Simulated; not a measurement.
# AuSb₂: phonon dispersion

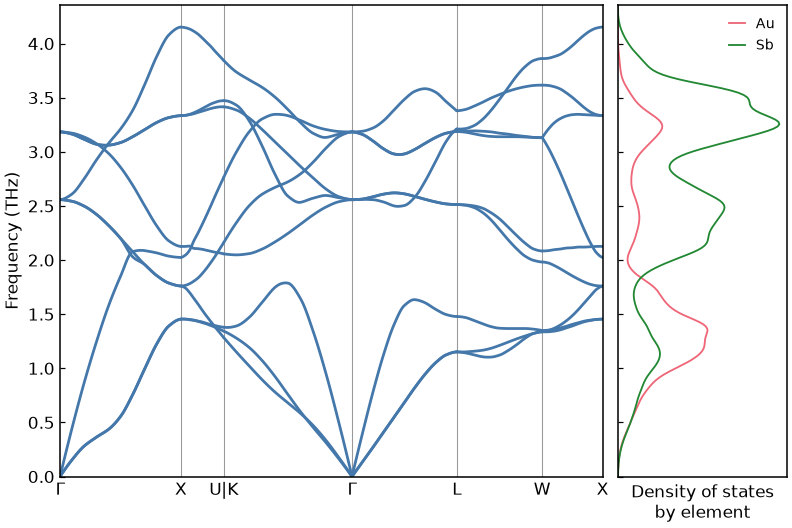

AuSb₂ in the cubic space group Fm3̄m; a = 6.774 Å. Frequencies computed with PBEsol by density-functional perturbation theory on 4 × 4 × 4 wavevectors (a plane-wave cutoff of 420 eV and 12 × 12 × 12 k-points), at the computed lattice constants. The density of states beside it is slightly smoothed.

The primitive cell holds three atoms, which makes nine branches: three acoustic ones and six optical ones. The top of the dispersion is 4.15 THz, reached at X. The density of states peaks near 3.27 THz; half of all modes lie below 2.46 THz. Along Γ–X, for example, the two lowest branches coincide: they are the transverse acoustic pair, which reaches 1.45 THz at X.

Cost of the run (DFPT phonons, PBEsol, Sb2Au, 3 atoms, k-mesh 12×12×12, cutoff 420 eV, q-mesh 4×4×4): 25 min of wall time on 4 threads of Arm Neoverse V2, shared host.
